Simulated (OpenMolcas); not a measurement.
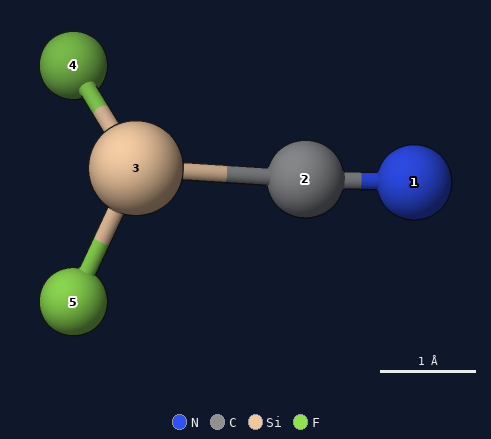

*The structure (ball-and-stick view, seen at a tilt; atoms are numbered from 1 in the order of the input).*

Bond lengths as drawn: C–N 1.15 Å, C–Si 1.84 Å and F–Si 1.58 Å.

**Run report: CF2NSi, energy and gradient calculation (part 1 of 3)**

The run: energy and gradient calculation of CF2NSi, multiplicity 2. Method and program: B3LYP/6-31G*, UKS (OpenMolcas 26.06).

The geometry comes from this level: PBE0-D4/def2-TZVP.

## Output
```
--- Start Module: gateway ---

                                              &GATEWAY

                       available to each process: 1.9 GB of memory, 1 thread

 Basis Set     1 Label: N.6-31GS
 Basis set is read from library:.
 basistype.tbl is not found

 Basis Set     2 Label: C.6-31GS
 Basis set is read from library:.
 basistype.tbl is not found

 Basis Set     3 Label: SI.6-31GS
 Basis set is read from library:.
 basistype.tbl is not found

 Basis Set     4 Label: F.6-31GS
 Basis set is read from library:.
 basistype.tbl is not found

++    Symmetry information:
      ---------------------

                    Character Table for C1

                             E
                    a        1  x, y, xy, Rz, z, xz, Ry, yz, Rx, I
--

++    Basis set information:
      ----------------------

      Basis set label: N.6-31GS.........

      Electronic valence basis set:
      ------------------
      Associated Effective Charge   7.000000 au
      Associated Actual Charge      7.000000 au
      Nuclear Model: Point charge

      Shell  nPrim  nBasis  Cartesian Spherical Contaminant
         s      10       3        X
         p       4       2        X
         d       1       1        X

      Basis set label: C.6-31GS.........

      Electronic valence basis set:
      ------------------
      Associated Effective Charge   6.000000 au
      Associated Actual Charge      6.000000 au
      Nuclear Model: Point charge

      Shell  nPrim  nBasis  Cartesian Spherical Contaminant
         s      10       3        X
         p       4       2        X
         d       1       1        X

      Basis set label: SI.6-31GS.........

      Electronic valence basis set:
      ------------------
      Associated Effective Charge  14.000000 au
      Associated Actual Charge     14.000000 au
      Nuclear Model: Point charge

      Shell  nPrim  nBasis  Cartesian Spherical Contaminant
         s      16       4        X
         p      10       3        X
         d       1       1        X

      Basis set label: F.6-31GS.........

      Electronic valence basis set:
      ------------------
      Associated Effective Charge   9.000000 au
      Associated Actual Charge      9.000000 au
      Nuclear Model: Point charge

      Shell  nPrim  nBasis  Cartesian Spherical Contaminant
         s      10       3        X
         p       4       2        X
         d       1       1        X
--

++    Molecular structure info:
      -------------------------

                    ************************************************
                    **** Cartesian Coordinates / bohr, angstrom ****
                    ************************************************

     Center  Label                x              y              z                     x              y              z
        1      N1               2.694938      -2.085880       2.578153              1.426100      -1.103800       1.364300
        2      C2               1.404067      -1.070341       1.148009              0.743000      -0.566400       0.607500
        3      SI3             -0.364339       0.404590      -1.461703             -0.192800       0.214100      -0.773500
        4      F4              -3.128631      -0.722631      -1.431468             -1.655600      -0.382400      -0.757500
        5      F5              -0.511927       3.335178      -0.911415             -0.270900       1.764900      -0.482300

                    ***************************************
                    *    InterNuclear Distances / bohr    *
                    ***************************************

               1 N1            2 C2            3 SI3           4 F4            5 F5
    1 N1       0.000000
    2 C2       2.177839        0.000000
    3 SI3      5.646420        3.480413        0.000000
    4 F4       7.200657        5.226848        2.985440        0.000000
    5 F5       7.200620        5.226935        2.985455        4.856275        0.000000

                    *******************************************
                    *    InterNuclear Distances / angstrom    *
                    *******************************************

               1 N1            2 C2            3 SI3           4 F4            5 F5
    1 N1       0.000000
    2 C2       1.152463        0.000000
    3 SI3      2.987957        1.841755        0.000000
    4 F4       3.810424        2.765929        1.579827        0.000000
    5 F5       3.810404        2.765975        1.579835        2.569830        0.000000

                    **************************************
                    *    Valence Bond Angles / degree    *
                    **************************************
                          Atom centers                 Phi
                      4 F4       3 SI3      5 F5       108.84
--

            Nuclear Potential Energy            200.02610296 au

--- Stop Module: gateway /rc=_RC_ALL_IS_WELL_ ---

--- Start Module: seward ---

                                              &SEWARD

                       available to each process: 1.9 GB of memory, 1 thread

               SEWARD will generate:
                  Multipole Moment integrals up to order  2
                  Kinetic Energy integrals
                  Nuclear Attraction integrals (point charge)
                  One-Electron Hamiltonian integrals
                  Velocity integrals
                  Orbital angular momentum around ( -0.2693   0.2055  -0.3863 )
                  Velocity quadrupole around ( -0.2693   0.2055  -0.3863 )
                  Two-Electron Repulsion integrals

                   Integrals are discarded if absolute value <: 1.00E-14
                   Integral cutoff threshold is set to       <: 1.00E-16

            Nuclear Potential Energy            200.02610296 au

      Basis set specifications :
      Symmetry species         a
      Basis functions           79

--- Stop Module: seward /rc=_RC_ALL_IS_WELL_ ---
--- Module seward spent 2 seconds ---

--- Start Module: scf ---

                                                &SCF

                       available to each process: 1.9 GB of memory, 1 thread

++    Input section:
      --------------

      Header of the integral files:

      Cartesian coordinates in angstrom:
      -----------------------------------------------------
      No.  Label        X            Y            Z
      -----------------------------------------------------
       1   N1         1.42610000  -1.10380000   1.36430000
       2   C2         0.74300000  -0.56640000   0.60750000
       3   SI3       -0.19280000   0.21410000  -0.77350000
       4   F4        -1.65560000  -0.38240000  -0.75750000
       5   F5        -0.27090000   1.76490000  -0.48230000
      -----------------------------------------------------
      Nuclear repulsion energy =  200.02610296
--

++    Orbital specifications:
      -----------------------

      Symmetry species               1
                                     a
      Frozen orbitals                0
      Occupied orbitals alpha       23
      Occupied orbitals beta        22
      Secondary orbitals alpha      56
      Secondary orbitals beta       57
      Deleted orbitals               0
      Total number of orbitals      79
      Number of basis functions     79
--

      Molecular charge                           0.000

      Numerical integration parameters
      --------------------------------
      Radial quadrature type:                         MHL
      Size of radial grid:                            99
      Lebedev angular grid:                           41
      Angular grid pruned with the crowding factor:  1.00E+10
                                 and fading factor:  1.00E+01
      Screening threshold for integral computation:   1.00E-11
      Radial quadrature accuracy:                     1.00E-25
      Maximum batch size:                             128
      AO values are stored on disk
      The same grid will be used for all iterations.

      DFT functional specifications
      -----------------------------
      Using Libxc version: 6.2.2
      Please cite the following reference:
      S. Lehtola, C. Steigemann, M. J.T. Oliveira, and M. A.L. Marques.,  SoftwareX 7, 1–5 (2018) doi:10.1016/j.softx.2017.11.002

      * B3LYP

++    Optimization specifications:
      ----------------------------

      SCF Algorithm: Conventional USCF
      D(i)-D(i-1) density differences are used
      Number of density matrices in core                 5
      Maximum number of NDDO SCF iterations            400
      Maximum number of HF SCF iterations              400
      Threshold for SCF energy change             1.00E-10
      Threshold for density matrix                1.00E-07
      Threshold for Fock matrix                   1.00E-07
      Threshold for linear dependence             1.00E-09
      Threshold at which DIIS is turned on        1.50E-01
      Maximum depth in the DIIS procedure                5
      Maximum depth in the BFGS Hessian update          30
      Threshold at which QNR/C2DIIS is turned on  7.50E-02
      Threshold for Norm(delta) (QNR/C2DIIS)      1.00E-05
      All orbitals punched on: UHFORB
--

      Input vectors read from INPORB
      Orbital file label: *Guess orbitals

++ Convergence information
                               UHF B3LYP      iterations: Energy and convergence statistics

Iter     Tot. B3LYP      One-elec.       Two-elec.     Energy      Max Dij or  Max Fij      DNorm      TNorm      AccCon     Time
         Energy          Energy          Energy        Change      Delta Norm                                                in Sec.
   1  -581.298727926 -1243.040648548   461.715817658   0.00E+00    7.01E-01*   2.30E-01*    8.50E+00   2.67E+02   None         2.
   2  -578.068918449 -1251.682947353   473.587925941   3.23E+00*   5.41E-01*   1.41E-01*    6.22E+00   2.71E+02   EDIIS        1.
   3  -581.931253009 -1245.763788522   463.806432550  -3.86E+00*   3.79E-01*   7.73E-02*    2.94E+00   2.69E+02   EDIIS        1.
   4  -581.683714279 -1247.785254187   466.075436944   2.48E-01*   1.58E-01*   4.84E-02*    1.83E+00   2.69E+02   EDIIS        1.
   5  -582.064963102 -1246.574196822   464.483130756  -3.81E-01*   1.20E-01*   3.25E-02*    6.27E-01   2.69E+02   EDIIS        1.
   6  -582.051668875 -1245.010558337   462.932786498   1.33E-02*   2.38E-02*   2.06E-02*    6.60E-01   2.69E+02   c2DIIS       1.
   7  -582.080423782 -1246.323320267   464.216793521  -2.88E-02*   1.37E-01*   9.30E-03*    1.05E-01   2.69E+02   QNRc2DIIS    1.
   8  -582.077100360 -1246.003665014   463.900461690   3.32E-03*   9.94E-02*   2.48E-02*    1.49E-01   2.69E+02   QNRc2DIIS    1.
   9  -582.081030399 -1246.127922841   464.020789478  -3.93E-03*   5.93E-03*   9.26E-04*    1.07E-01   2.69E+02   QNRc2DIIS    1.
  10  -582.081041304 -1246.175245583   464.068101316  -1.09E-05*   1.98E-03*   1.42E-04*    1.04E-02   2.69E+02   QNRc2DIIS    1.
  11  -582.081041669 -1246.173807816   464.066663184  -3.65E-07*   9.03E-04*   1.05E-04*    3.53E-03   2.69E+02   QNRc2DIIS    1.
  12  -582.081041854 -1246.174272863   464.067128046  -1.85E-07*   4.22E-04*   5.55E-05*    1.50E-03   2.69E+02   QNRc2DIIS    1.
  13  -582.081041882 -1246.171725039   464.064580194  -2.79E-08*   1.69E-04*   2.20E-05*    7.58E-04   2.69E+02   QNRc2DIIS    1.
  14  -582.081041889 -1246.172701688   464.065556836  -7.32E-09*   9.29E-05*   4.64E-06*    2.96E-04   2.69E+02   QNRc2DIIS    1.
  15  -582.081041890 -1246.172706037   464.065561184  -5.89E-10*   4.13E-05*   1.24E-06*    9.49E-05   2.69E+02   QNRc2DIIS    1.
  16  -582.081041890 -1246.172687439   464.065542586  -8.06E-11    1.03E-05*   1.29E-06*    4.47E-05   2.69E+02   QNRc2DIIS    1.
  17  -582.081041890 -1246.172692965   464.065548111  -1.82E-11    5.11E-06    2.99E-07*    1.29E-05   2.69E+02   QNRc2DIIS    1.
  18  -582.081041890 -1246.172689252   464.065544399  -2.27E-12    2.13E-06    1.01E-07*    5.53E-06   2.69E+02   QNRc2DIIS    1.
  19  -582.081041890 -1246.172691379   464.065546525   5.68E-13*   7.70E-07    1.40E-07*    2.52E-06   2.69E+02   QNRc2DIIS    1.
  20  -582.081041890 -1246.172691423   464.065546570  -5.68E-13    2.73E-07    1.42E-08     1.11E-06   2.69E+02   QNRc2DIIS    1.

       Convergence after  20 Iterations
--

 *****************************************************************************************************************************
 *                                             SCF/KS-DFT Program, Final results                                             *
 *                                                       Final Results                                                       *
 *****************************************************************************************************************************

::    Total KS-DFT energy                            -582.0810418898
      One-electron energy                           -1246.1726914232
      Two-electron energy                             464.0655465697
      Nuclear repulsion energy                        200.0261029636
      Kinetic energy (interpolated)                   578.9337950903
      Virial theorem                                    1.0054362810
      Total spin, S(S+1)                                0.7514149329
      Total spin, S                                     0.5007072164
      Max non-diagonal density matrix element           0.0000001198
      Max non-diagonal Fock matrix element              0.0000000103

      All orbitals with orbital energies smaller than  E(LUMO)+0.5 are printed

++    Molecular orbitals:
      -------------------

      Title: UKS-DFT orbitals (alpha)

      Molecular orbitals for symmetry species 1: a

      Basis set list:
        1 N1     1s                 17 C2     1s                 33 SI3    1s                 49 SI3    d002               65 F5     1s
        2 N1     1s                 18 C2     1s                 34 SI3    1s                 50 F4     1s                 66 F5     1s
        3 N1     1s                 19 C2     2px                35 SI3    2px                51 F4     1s                 67 F5     1s
        4 N1     2px                20 C2     2px                36 SI3    2px                52 F4     1s                 68 F5     2px
        5 N1     2px                21 C2     2py                37 SI3    2px                53 F4     2px                69 F5     2px
        6 N1     2py                22 C2     2py                38 SI3    2py                54 F4     2px                70 F5     2py
        7 N1     2py                23 C2     2pz                39 SI3    2py                55 F4     2py                71 F5     2py
        8 N1     2pz                24 C2     2pz                40 SI3    2py                56 F4     2py                72 F5     2pz
        9 N1     2pz                25 C2     d200               41 SI3    2pz                57 F4     2pz                73 F5     2pz
       10 N1     d200               26 C2     d110               42 SI3    2pz                58 F4     2pz                74 F5     d200
       11 N1     d110               27 C2     d101               43 SI3    2pz                59 F4     d200               75 F5     d110
       12 N1     d101               28 C2     d020               44 SI3    d200               60 F4     d110               76 F5     d101
       13 N1     d020               29 C2     d011               45 SI3    d110               61 F4     d101               77 F5     d020
       14 N1     d011               30 C2     d002               46 SI3    d101               62 F4     d020               78 F5     d011
       15 N1     d002               31 SI3    1s                 47 SI3    d020               63 F4     d011               79 F5     d002
       16 C2     1s                 32 SI3    1s                 48 SI3    d011               64 F4     d002

  Index Energy  Occupation Coefficients ...

    1  -66.2606    1.0000         31 SI3    1s     ( 0.997),

    2  -24.7382    1.0000         50 F4     1s     (-0.689),    65 F5     1s     ( 0.715),

    3  -24.7382    1.0000         50 F4     1s     ( 0.715),    65 F5     1s     ( 0.689),

    4  -14.3731    1.0000          1 N1     1s     ( 0.993),

    5  -10.2385    1.0000         16 C2     1s     ( 0.993),

    6   -5.4008    1.0000         32 SI3    1s     ( 1.024),

    7   -3.7610    1.0000         35 SI3    2px    (-0.511),    41 SI3    2pz    ( 0.820),

    8   -3.7599    1.0000         35 SI3    2px    ( 0.534),    38 SI3    2py    ( 0.828),

    9   -3.7585    1.0000         35 SI3    2px    ( 0.661),    38 SI3    2py    (-0.496),    41 SI3    2pz    ( 0.547),

   10   -1.2409    1.0000         51 F4     1s     ( 0.359),    52 F4     1s     ( 0.325),    66 F5     1s     ( 0.359),    67 F5     1s     ( 0.325),

   11   -1.2227    1.0000         51 F4     1s     ( 0.372),    52 F4     1s     ( 0.325),    66 F5     1s     (-0.372),    67 F5     1s     (-0.325),

   12   -0.9337    1.0000          2 N1     1s     ( 0.373),     3 N1     1s     ( 0.391),    17 C2     1s     ( 0.280),

   13   -0.6331    1.0000         33 SI3    1s     (-0.542),
```

Cost: the OpenMolcas run behind this (5 atoms in its input) took 41 s on one thread of Intel Xeon Platinum 8259CL (Skylake/Cascade Lake). Launch command: `pymolcas job.inp > job.log`. The host was shared, so the time is rough.
